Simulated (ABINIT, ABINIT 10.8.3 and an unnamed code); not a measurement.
## Excitons of SnSe2 (P-3m1): kernels and approximations

Aim: the absorption spectrum of SnSe2 (P-3m1) with electron-hole interaction, and what each part of the kernel does.

Calculated with ABINIT 10.8.3 and the unnamed code; PBE and many-body steps on it, plane waves.

**1. The structure**

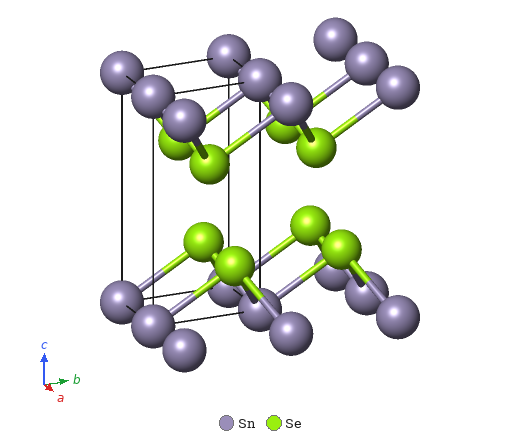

The starting structure, seen slightly off an axis (tin purple, selenium green). 2×2×1 cells are drawn. Bonds to atoms that aren't drawn are left out. Some periodic images of atoms are drawn too.

The cell and positions come from the Crystallography Open Database and are kept as given unless a step says otherwise.

**2. Empty states on the mesh, 3×3×2 mesh, 202 bands**

This step: ABINIT 10.8.3; DFT, PBE, plane waves, norm-conserving pseudopotentials.

The sums over transitions need many empty states on a uniform mesh; this step solves for them.

Contents of run.abi:

```
acell 3*1.0 Angstrom
rprim 
  3.810999999987 0.000000000003 0.000000000000
  -1.905499999996 3.300422813810 0.000000000000
  0.000000000000 0.000000000000 6.136000000000
ntypat 2
znucl 50 34
natom 3
typat 1 2 2
xred 
  0.000000000000 0.000000000000 0.000000000000
  0.333333333333 0.666666666667 0.249000000000
  0.666666666667 0.333333333333 0.751000000000
pp_dirpath "pseudos"
pseudos "Sn.upf, Se.upf"
ecut 48
ngkpt 3 3 2
nshiftk 1
shiftk 0 0 0
kptopt 1
chksymbreak 0
iscf -2
irdden 1
istwfk *1
nband 202
nbdbuf 18
tolwfr 1e-09
nstep 60
prtvol 0
indata_prefix "in"
outdata_prefix "out"
tmpdata_prefix "tmp"
```

The run is started by

```sh
$ OMP_NUM_THREADS=1 mpirun -n 8 abinit run.abi > log
```

Numbers of over 12 decimals in the logs are rounded to 6 here.

Log:

```text
.Version 10.8.3 of ABINIT. v10.8.2 released Aug 2026.

 Symmetries : space group P-3 m 1 (#164); Bravais hP (primitive hexag.)
[... echo of the input left out ...]
== DATASET  1 ==================================================================
-   mpi_nproc: 8, omp_nthreads: 1 (-1 if OMP is not activated)
-    --> not optimal distribution: autoparal keyword recommended in input file <--

--- !DatasetInfo
iteration_state: {dtset: 1, }
dimensions: {natom: 3, nkpt: 6, mband: 202, nsppol: 1, nspinor: 1, nspden: 1, mpw: 8305, }
cutoff_energies: {ecut:  48.0, pawecutdg:  -1.0, }
[...]
3.29813    3.29813    3.32057    3.32057    3.40227    3.43908    3.43908    3.44552
   3.47433    3.47814    3.47816    3.48295    3.49134    3.49153    3.50538    3.53928
   3.54773    3.55893
 prteigrs : prtvol=0 or 1, do not print more k-points.

== END DATASET(S) ==============================================================
================================================================================

 -outvars: echo values of variables after computation  --------
            nband         202
             nkpt           6
          spgroup         164
 [... the other variables as echoed above ...]

 Calculation completed.
```

The job ended after 2 min (8 MPI ranks of Intel Xeon Platinum 8259CL at 2.50GHz (Skylake/Cascade Lake), shared host; peak memory 0.94 GiB).

This step gave:

```
gap                                                           : 1.100 eV
k of the valence top                                          : 0, 0, 0
k of the conduction bottom                                    : 0, 0, 0
least direct gap                                              : 1.100 eV
k points computed                                             : 6
lowest point of the top converged band, above the valence top : 80.1435 eV
```

On this mesh the gap is 1.100 eV.

The density comes from a self-consistent run that is not shown.

**3. Screening, 3×3×2 mesh, 184 bands, screening to 149.7 eV**

The RPA dielectric matrix is built and inverted for each q.

This step: RPA screening on PBE, plane waves, norm-conserving pseudopotentials.

run.abi, as its differences from that of step 2:

```diff
@@ -21,10 +21,11 @@
 chksymbreak 0
-iscf -2
-irdden 1
 istwfk *1
-nband 202
-nbdbuf 18
-tolwfr 1e-09
-nstep 60
-prtvol 0
+occopt 1
+irdwfk 1
+optdriver 3
+nband 184
+ecuteps 5.5
+inclvkb 2
+awtr 1
+symchi 1
 indata_prefix "in"
```

Log:

```text
.Version 10.8.3 of ABINIT. v10.8.2 released Aug 2026.

 Symmetries : space group P-3 m 1 (#164); Bravais hP (primitive hexag.)
[... echo of the input left out ...]
== DATASET  1 ==================================================================
-   mpi_nproc: 8, omp_nthreads: 1 (-1 if OMP is not activated)

--- !DatasetInfo
iteration_state: {dtset: 1, }
dimensions: {natom: 3, nkpt: 6, mband: 184, nsppol: 1, nspinor: 1, nspden: 1, mpw: 8305, }
cutoff_energies: {ecut:  48.0, pawecutdg:  -1.0, }
[...]
--------------------------------------------------------------------------------
[... chi0 elements left out ...]
 For q-point:  0.000010 0.000020 0.000030
  dielectric constant =  19.5548
  dielectric constant without local fields =  22.2807

  Average fulfillment of the sum rule on Im[epsilon] for q-point    1 :     44.93  [%]
[... wings left out ...]
  q-point number  2        q = ( 0.333333, 0.000000, 0.000000) [r.l.u.]
--------------------------------------------------------------------------------
[... chi0 elements left out ...]
  Average fulfillment of the sum rule on Im[epsilon] for q-point    2 :     47.77  [%]

 [... 4 further q-points ...]
```

It took 76 s on 8 MPI ranks; peak memory 2.4 GiB; 10 min of CPU time.

This step gave:

```
ε∞ with local fields, on this mesh, along the program's q direction : 19.55
the same without local fields                                       : 22.28
plasma frequency                                                    : 35.36 eV
plane waves in the screening matrix                                 : 313
```

Local fields lower ε∞ by 12 %. On a Γ-centred mesh this coarse the value itself is usually too large, while a short band sum pulls it down.

**4. Self-energy, 3×3×2 mesh, 184 bands, screening to 149.7 eV**

The self-energy is evaluated for the states that the input lists, and the levels follow from it, in one-shot runs by the linearised quasiparticle equation.

This step: G0W0 on PBE, plane waves, norm-conserving pseudopotentials.

run.abi, as its differences from that of step 3:

```diff
@@ -24,8 +24,15 @@
 irdwfk 1
-optdriver 3
+optdriver 4
 nband 184
+gwcalctyp 0
+ecutsigx 48
+symsigma 1
+nkptgw 1
+kptgw 
+  0.0000000000 0.0000000000 0.0000000000
+bdgw 
+  33 37
 ecuteps 5.5
-inclvkb 2
-awtr 1
-symchi 1
+irdscr 1
+ppmodel 1
 indata_prefix "in"
```

Log:

```text
.Version 10.8.3 of ABINIT. v10.8.2 released Aug 2026.

 Symmetries : space group P-3 m 1 (#164); Bravais hP (primitive hexag.)
[... echo of the input left out ...]
== DATASET  1 ==================================================================
-   mpi_nproc: 8, omp_nthreads: 1 (-1 if OMP is not activated)

--- !DatasetInfo
iteration_state: {dtset: 1, }
dimensions: {natom: 3, nkpt: 6, mband: 184, nsppol: 1, nspinor: 1, nspden: 1, mpw: 8305, }
cutoff_energies: {ecut:  48.0, pawecutdg:  -1.0, }
[...]
35   5.637 -14.683 -16.739   1.711   0.791  -0.264 -14.955  -0.273   5.364
       36   6.737 -13.871 -10.050  -3.426   0.809  -0.236 -13.551   0.320   7.057
       37   8.603 -11.502  -7.047  -4.204   0.814  -0.229 -11.298   0.204   8.807

== END DATASET(S) ==============================================================
================================================================================

 -outvars: echo values of variables after computation  --------
           etotal      0.0000000000E+00
            nband         184
             nkpt           6
          spgroup         164
 [... the other variables as echoed above ...]

 Calculation completed.
```

Wall time 10 s (8 MPI ranks); peak memory 1.8 GiB.

Numbers from this step:

```yaml
g0w0_gap_on_the_points_computed: 1.693 eV
starting_gap_on_the_mesh: 1.100 eV
k_of_the_valence_top: 0, 0, 0
k_of_the_conduction_bottom: 0, 0, 0
least_direct_g0w0_gap_on_the_computed_points: 1.693 eV
```

The gap on the mesh goes from 1.10 eV to 1.69 eV, a correction of +0.59 eV.

The gap opens by 0.593 eV; the next steps shift the empty bands rigidly by 0.593 eV.

**5. Excitons**

Light makes an electron and a hole together. The Bethe-Salpeter equation adds their screened attraction and their exchange, in a window of bands around the gap.

This step: Bethe-Salpeter equation on PBE with a scissors shift, plane waves, norm-conserving pseudopotentials.

run.abi, as its differences from that of step 4:

```diff
@@ -24,15 +24,17 @@
 irdwfk 1
-optdriver 4
-nband 184
-gwcalctyp 0
-ecutsigx 48
-symsigma 1
-nkptgw 1
-kptgw 
-  0.0000000000 0.0000000000 0.0000000000
-bdgw 
-  33 37
-ecuteps 5.5
+optdriver 99
+bs_calctype 1
+mbpt_sciss 0.593 eV
+bs_loband 31
+nband 39
+bs_exchange_term 1
+bs_coulomb_term 11
+bs_coupling 0
+bs_algorithm 1
+bs_freq_mesh 0 8 0.05 eV
+zcut 0.15 eV
+ecuteps 4
+ecutwfn 24
+inclvkb 2
 irdscr 1
-ppmodel 1
 indata_prefix "in"
```

Log:

```text
.Version 10.8.3 of ABINIT. v10.8.2 released Aug 2026.

 Symmetries : space group P-3 m 1 (#164); Bravais hP (primitive hexag.)
[... echo of the input left out ...]
== DATASET  1 ==================================================================
-   mpi_nproc: 8, omp_nthreads: 1 (-1 if OMP is not activated)

--- !DatasetInfo
iteration_state: {dtset: 1, }
dimensions: {natom: 3, nkpt: 6, mband: 39, nsppol: 1, nspinor: 1, nspden: 1, mpw: 2946, }
cutoff_energies: {ecut:  24.0, pawecutdg:  -1.0, }
electrons: {nelect:   7.00000000E+01, charge:   0.00000000E+00, occopt:   1.00000000E+00, tsmear:   1.00000000E-02, }

 Exciton: Calculation of dielectric properties by solving the Bethe-Salpeter equation
 in frequency domain and reciprocal space on a transitions basis set.
 Based on a program developed by L. Reining, V. Olevano, F. Sottile,
 S. Albrecht, and G. Onida. Incorporated in ABINIT by M. Giantomassi.

.Using double precision arithmetic ; gwpc =  8

[... cell and pseudopotentials left out ...]
--------------------------------------------------------------------------------

 ==== K-mesh for the wavefunctions ====
 Number of points in the irreducible wedge :     6
[... list of points left out ...]
 Together with 12 symmetry operations and time-reversal symmetry
 yields    18 points in the full Brillouin Zone.

 ==== Q-mesh for the screening function ====
 Number of points in the irreducible wedge :     6
[... list of points left out ...]
 Together with 12 symmetry operations and time-reversal symmetry
 yields    18 points in the full Brillouin Zone.

 vcoul_init : cutoff-mode = AUXILIARY_FUNCTION
 q-points for optical limit:   1
     1)      0.000010    0.000020    0.000030
 setmesh: FFT mesh size selected  =    20x   20x   36
          total number of points  =        14400

 ==== Fundamental parameters for the solution of the Bethe-Salpeter equation: ====
 Algorithm: Direct diagonalization.
 Dimension of the v, W matrices,  npweps  = 197
 Cutoff for the wavefunctions,    npwwfn  = 2875
 Number of k-points in the IBZ,   nkibz   = 6
 Highest empty band included,     nband   = 39
 === Spin UP ===
 Number of resonant transitions          360
 Lowest occupied state                   31
 Highest occupied state                  35
 Lowest unoccupied state                 36
 Highest unoccupied state                39
 Minimum frequency [eV]           Emin    =   0.00
 Maximum frequency [eV]           Emax    =   8.00
 Frequency step [eV]              dE      =   0.05
 Lorentzian broadening [eV]       eta     =   0.15
 RPA L0 with KS energies and KS wavefunctions
 Scissors operator energy [eV] =          0.59
 Local fields effects (v term) included
 Excitonic effects (W term) included
 Full W_GG' included
 W is read from an external SCR file
 Resonant-only calculation (Hermitian case)

 Calculating epsilon_Macro(q-->0,w), along the following directions:
 q = (  0.992633  0.000000  0.000000) [r.l.u.]
 q = (  0.000000  0.992633  0.000000) [r.l.u.]
 q = (  0.000000  0.000000  1.845459) [r.l.u.]
 q = (  1.146194 -0.573097  0.000000) [r.l.u.]
 q = (  0.000000  0.992633  0.000000) [r.l.u.]
 q = (  0.000000  0.000000  1.845459) [r.l.u.]
 Number of electrons calculated from density =   69.5186; Expected =   70.0000
 average of density, n =  0.133478
 r_s =    1.2139
 omega_plasma =   35.2420 [eV]

. Writing resonant excitonic Hamiltonian on file out_BSR; file size=   0.00 [Gb].
 Direct diagonalization of the resonant excitonic Hamiltonian, Matrix size= 360
. Using LAPACK sequential version.
 Excitonic eigenvalues in eV up to n=   32
   1.58173   1.90277   1.90577   2.00731   2.08251   2.10146   2.15511   2.15536
   2.18599   2.22183   2.22296   2.26229   2.32056   2.32079   2.32665   2.33300
   2.33350   2.45396   2.46439   2.54921   2.55027   2.55715   2.57447   2.85644
   2.86075   2.86900   2.88258   2.89577   2.90053   3.13508   3.13512   3.30796

 First excitonic eigenvalue=    1.58 [eV]
 Last  excitonic eigenvalue=   13.39 [eV]

 GW  direct gap       1.69  0.00 [eV]
 EXC direct gap       1.58  0.00 [eV]
 EXC binding energy   0.11  0.00 [eV]

 Excitonic eigenvalues up to the GW energy gap [eV]
  1 (  1.58  0.00)

 Macroscopic dielectric function:
 omega [eV] <KS_RPA_nlf>  <GW_RPA_nlf>  <BSE>
   0.0000  21.4484   0.0000  17.2058   0.0000  18.2108   0.0000
   0.0500  21.4627   0.0903  17.2111   0.0328  18.2174   0.0408
   0.1000  21.5056   0.1821  17.2273   0.0659  18.2374   0.0820
   0.1500  21.5779   0.2771  17.2542   0.0994  18.2709   0.1238
   0.2000  21.6806   0.3770  17.2922   0.1337  18.3181   0.1665
   0.2500  21.8154   0.4839  17.3415   0.1688  18.3794   0.2105
   0.3000  21.9844   0.6002  17.4024   0.2052  18.4552   0.2563
   0.3500  22.1906   0.7290  17.4754   0.2431  18.5461   0.3042
   0.4000  22.4375   0.8743  17.5609   0.2828  18.6529   0.3547
   0.4500  22.7298   1.0411  17.6596   0.3248  18.7764   0.4083

 Writing KS-RPA macroscopic dielectric function without local fields to file: out_RPA_NLF_MDF
 Writing GW-RPA macroscopic dielectric function without local fields to file: out_GW_NLF_MDF
 Writing EXC Macroscopic dielectric function to file: out_EXC_MDF

== END DATASET(S) ==============================================================
================================================================================

 -outvars: echo values of variables after computation  --------
           etotal      0.0000000000E+00
            nband          39
             nkpt           6
          spgroup         164
 [... the other variables as echoed above ...]

 Calculation completed.
```

Wall time 8.8 s (8 MPI ranks); peak memory 0.85 GiB.

Numbers from this step:

```
direct gap of the transition levels                            : 1.693 eV
transitions in the window                                      : 360
first strong exciton (over a fiftieth of the strongest listed) : 1.582 eV
lowest state                                                   : 1.582 eV
binding of the lowest state below the direct gap               : 0.1113 eV
Coulomb term of one mesh cell                                  : 0.1874 eV
```

The binding is 0.59 times the screened Coulomb term of one mesh cell (0.19 eV), so it is not shown settled.

The lowest state lies at 1.582 eV, 0.111 eV under the direct gap.

Lines within 3 meV are set at the lowest of them, and the highest group, which the list may cut short, is left out; lines within 3 meV are set at the lowest of them, and the highest group, which the list may cut short, is left out. Lines of the exciton spectrum (strongest = 100):

```tsv
position (eV)	lines merged	oscillator strength, relative
1.582	1	45
1.903	2	0.2
2.007	1	0.0
2.083	1	0.0
2.102	1	0.9
2.155	2	2.6
2.186	1	0.1
2.222	2	100
2.262	1	3.0
2.321	2	0.0
```

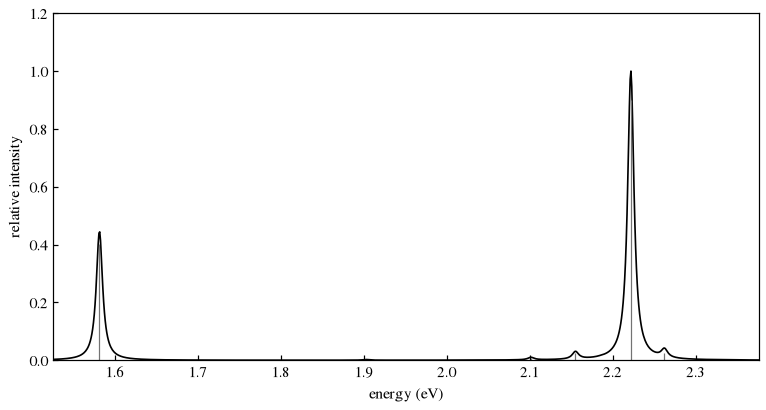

The exciton spectrum, broadened with Lorentzians of width 0.0092 eV; bars mark the lines.

The ε₂ has structure finer than the step of the table below, so its rows give means over 0.5 eV, whole bins alone (the curve runs from 0 to 7.95 eV). Peaks (eV: height): BSE 1.60: 17.2, 2.25: 38.5, 3.50: 34.2, 4.55: 22.4, 5.55: 12.4; no electron-hole interaction 1.70: 18.1, 2.40: 33.5, 4.00: 28.7, 4.80: 25.9, 5.65: 25.7; Kohn-Sham, no shift 1.10: 18.0, 1.80: 33.6, 3.40: 28.7, 4.20: 25.9, 5.05: 25.7.

Mean over the three Cartesian directions of q; broadening 0.15 eV; transition window only. Limits: finite bands, cutoff and mesh; no spin-orbit coupling; coarse k mesh; exciton not shown settled in the k mesh. Table of ε₂ by photon energy; means over each step:

```tsv
photon energy (eV)	BSE	no electron-hole interaction	Kohn-Sham, no shift
0.5	0.486	0.384	1.42
1.0	1.77	1.27	10.9
1.5	11.0	9.07	13.2
2.0	19.4	11.1	18.3
2.5	17.2	21.6	5.89
3.0	7.98	6.40	15.5
3.5	25.9	11.7	22.8
4.0	18.3	24.8	21.2
4.5	17.9	19.4	15.4
5.0	9.17	17.6	19.5
5.5	10.3	18.7	10.3
6.0	4.93	11.8	6.27
6.5	5.17	7.12	6.22
7.0	5.13	5.87	2.93
7.5	2.36	3.85	2.12
```

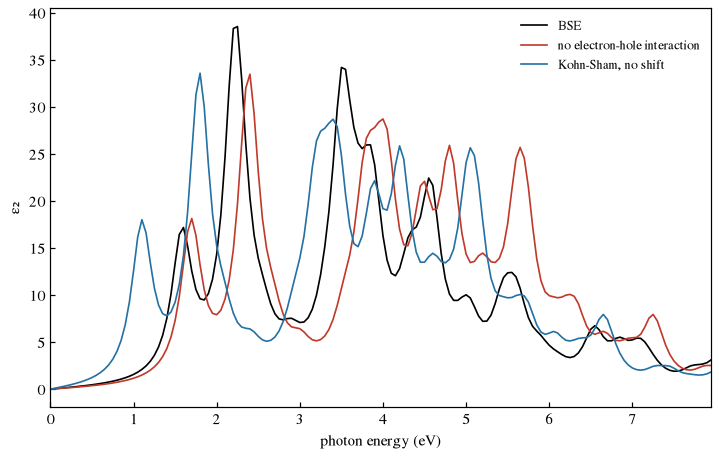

ε₂, plotted against photon energy.

**6. Triplet (no exchange term)**

run.abi, as its differences from that of step 5:

```diff
@@ -28,4 +28,4 @@
 bs_loband 31
-nband 39
-bs_exchange_term 1
+nband 37
+bs_exchange_term 0
 bs_coulomb_term 11
@@ -33,3 +33,3 @@
 bs_algorithm 1
-bs_freq_mesh 0 8 0.05 eV
+bs_freq_mesh 0 6 0.05 eV
 zcut 0.15 eV
```

Log:

```text
.Version 10.8.3 of ABINIT. v10.8.2 released Aug 2026.

 Symmetries : space group P-3 m 1 (#164); Bravais hP (primitive hexag.)
[... echo of the input left out ...]
== DATASET  1 ==================================================================
-   mpi_nproc: 8, omp_nthreads: 1 (-1 if OMP is not activated)

--- !DatasetInfo
iteration_state: {dtset: 1, }
dimensions: {natom: 3, nkpt: 6, mband: 37, nsppol: 1, nspinor: 1, nspden: 1, mpw: 2946, }
cutoff_energies: {ecut:  24.0, pawecutdg:  -1.0, }
electrons: {nelect:   7.00000000E+01, charge:   0.00000000E+00, occopt:   1.00000000E+00, tsmear:   1.00000000E-02, }

 Exciton: Calculation of dielectric properties by solving the Bethe-Salpeter equation
 in frequency domain and reciprocal space on a transitions basis set.
 Based on a program developed by L. Reining, V. Olevano, F. Sottile,
 S. Albrecht, and G. Onida. Incorporated in ABINIT by M. Giantomassi.

.Using double precision arithmetic ; gwpc =  8

[... cell and pseudopotentials left out ...]
--------------------------------------------------------------------------------

 ==== K-mesh for the wavefunctions ====
 Number of points in the irreducible wedge :     6
[... list of points left out ...]
 Together with 12 symmetry operations and time-reversal symmetry
 yields    18 points in the full Brillouin Zone.

 ==== Q-mesh for the screening function ====
 Number of points in the irreducible wedge :     6
[... list of points left out ...]
 Together with 12 symmetry operations and time-reversal symmetry
 yields    18 points in the full Brillouin Zone.

 vcoul_init : cutoff-mode = AUXILIARY_FUNCTION
 q-points for optical limit:   1
     1)      0.000010    0.000020    0.000030
 setmesh: FFT mesh size selected  =    20x   20x   36
[...]
q = (  0.000000  0.000000  1.845459) [r.l.u.]
 Number of electrons calculated from density =   69.5186; Expected =   70.0000
 average of density, n =  0.133478
 r_s =    1.2139
 omega_plasma =   35.2420 [eV]

. Writing resonant excitonic Hamiltonian on file out_BSR; file size=   0.00 [Gb].
 Direct diagonalization of the resonant excitonic Hamiltonian, Matrix size= 180
. Using LAPACK sequential version.
 Excitonic eigenvalues in eV up to n=   32
   1.49884   1.84433   1.85391   1.96924   1.97612   2.01274   2.13413   2.14167
   2.16896   2.18871   2.19531   2.24731   2.30994   2.31487   2.32339   2.32915
   2.33134   2.38848   2.40414   2.45512   2.48389   2.53637   2.53870   2.82155
   2.82217   2.83927   2.85622   2.88003   2.88933   3.11053   3.11073   3.20370

 First excitonic eigenvalue=    1.50 [eV]
 Last  excitonic eigenvalue=   10.82 [eV]

 GW  direct gap       1.69  0.00 [eV]
 EXC direct gap       1.50  0.00 [eV]
 EXC binding energy   0.19  0.00 [eV]

 Excitonic eigenvalues up to the GW energy gap [eV]
  1 (  1.50  0.00)

 Macroscopic dielectric function:
 omega [eV] <KS_RPA_nlf>  <GW_RPA_nlf>  <BSE>
   0.0000  19.6499   0.0000  15.5751   0.0000  18.0942   0.0000
   0.0500  19.6640   0.0894  15.5803   0.0322  18.1022   0.0495
   0.1000  19.7065   0.1804  15.5961   0.0647  18.1264   0.0995
[...]
0.4000  20.6299   0.8674  15.9236   0.2778  18.6314   0.4355
   0.4500  20.9198   1.0334  16.0205   0.3192  18.7825   0.5032

 Writing KS-RPA macroscopic dielectric function without local fields to file: out_RPA_NLF_MDF
 Writing GW-RPA macroscopic dielectric function without local fields to file: out_GW_NLF_MDF
 Writing EXC Macroscopic dielectric function to file: out_EXC_MDF

== END DATASET(S) ==============================================================
================================================================================

 -outvars: echo values of variables after computation  --------
           etotal      0.0000000000E+00
            nband          37
             nkpt           6
          spgroup         164
 [... the other variables as echoed above ...]

 Calculation completed.
```

Run time: 8.7 s. Hardware: 8 MPI ranks; peak memory 0.84 GiB; 67 s of CPU time.

The lowest triplet lies at 1.499 eV; without spin-orbit coupling triplets are dark, so no spectrum is read.

(Part 1 of 3 ends here.)

[Paths, hosts, dates, memory and timing lines, banners, echoed tables and standing remarks are left out of the program output.]

[Logs are printed without paths, hosts, clocks, repeated set-up lines and the standing remarks that a program may print on its own settings, such as how far it seeks lower states.]

[Runs of the session that timed out or met a known fault of the program may be left out.]

[Hosts, paths, dates, database ids (printed as entryN), source tags and the programs' standing remarks are cut or masked in the printed files.]

[G0W0 gaps are taken among the corrected bands and points alone; a level outside them can change the order at an edge.]

[Where the unnamed code stands beside ABINIT at settings called matched, ABINIT's density can come from a denser mesh and the files from another edition; pairs whose starting gaps differed by over 0.03 eV were left out, so agreement reads better than it is.]
